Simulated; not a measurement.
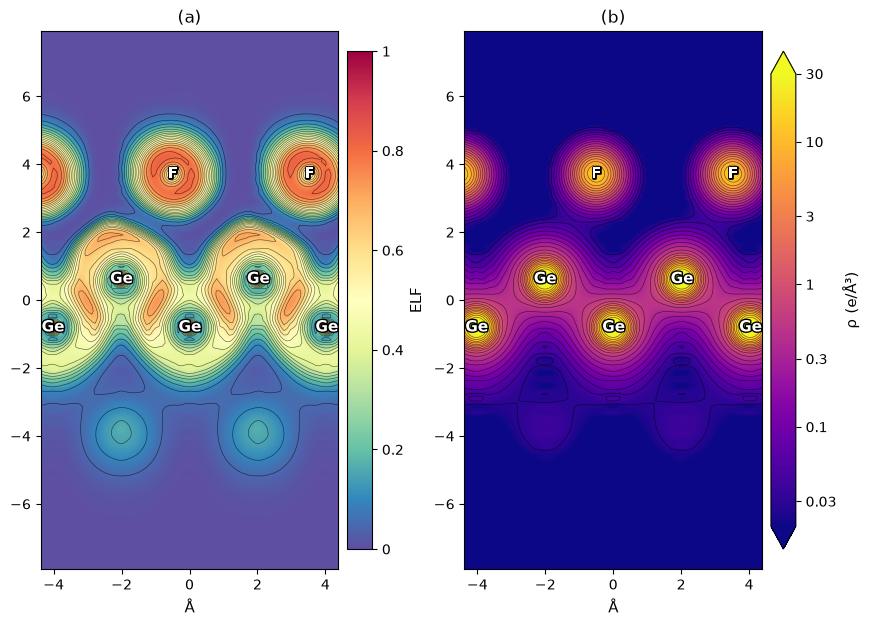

Figure. Ge4F (slab). (a) electron localisation function; (b) valence charge density (pseudo) on the (100) plane of the calculation cell, a cut from vacuum to vacuum.

A point of a scan over the structure, not its minimum; not relaxed (largest force 0.8 eV/Å); computed without spin polarisation; PAW files of the earlier set (soft_1).

The calculation used DFT PBE+D3(BJ), scalar-relativistic, plane waves, PAW.

In a PAW calculation such maps are meaningful between the atoms, not at the nuclei.

Input

```
crystal:
  lattice:
    - [4.0303587917, 0.0, 0.0]
    - [0.0, 4.0303587917, 0.0]
    - [0.0, 0.0, 21.7416627734]
  atoms:
    - { symbol: Ge, position: [0.0, 0.5, 0.1839785688] }
    - { symbol: Ge, position: [0.0, 0.0, 0.2495184969] }
    - { symbol: Ge, position: [0.5, 0.0, 0.3181867399] }
    - { symbol: Ge, position: [0.5, 0.5, 0.3836717946] }
    - { symbol: F, position: [0.5, 0.875, 0.5262551854] }
basis:
  ecutwfc: 420
kpoints:
  mp_grid: { grid: [7, 7, 1] }
hamiltonian:
  xc: pbe
  pseudopotentials: { kind: paw, paw: { folder: soft_1 } }
  dispersion: d3bj
scf:
  occupations: { method: gaussian, width: 0.1 }
output:
  forces: true
  eigenvalues: true
  write_density: true
  write_potential: true
  elf: true
  volumetric_format: npy
efield:
  axis: 3
  dipole_correction: true
  ramp_width: 0.04
```

Launched as:

```sh
dft run input.yaml --threads 1 --pin off --max-ram 3072MiB --backend cpu --events-out ev --progress --plain --runs-dir out
```

> Describe what can be read from this map.

The plane passes through Ge and F nuclei.
Ge–Ge (2.47 Å): ρ at the midpoint is about 0.48 e/Å³; the ELF peaks at about 0.75 between the atoms.
Ge–F (3.45 Å): the density is about 0.04 e/Å³ at the midpoint; the ELF is about 0.10 at the midpoint; no localised pair shows between them.
The density dies away to nearly zero in the vacuum.
The features right at Ge lie inside the PAW spheres, where the map follows smoothed inner orbitals and isn't to be read closely.

Run time: the PBE+D3(BJ) single point behind this (5 atoms in its input) took 19 s (wall time) on one thread of Intel Xeon Platinum 8559C (Emerald Rapids), with a peak memory of 0.55 GiB. The host was shared with other jobs. The program was a development build.
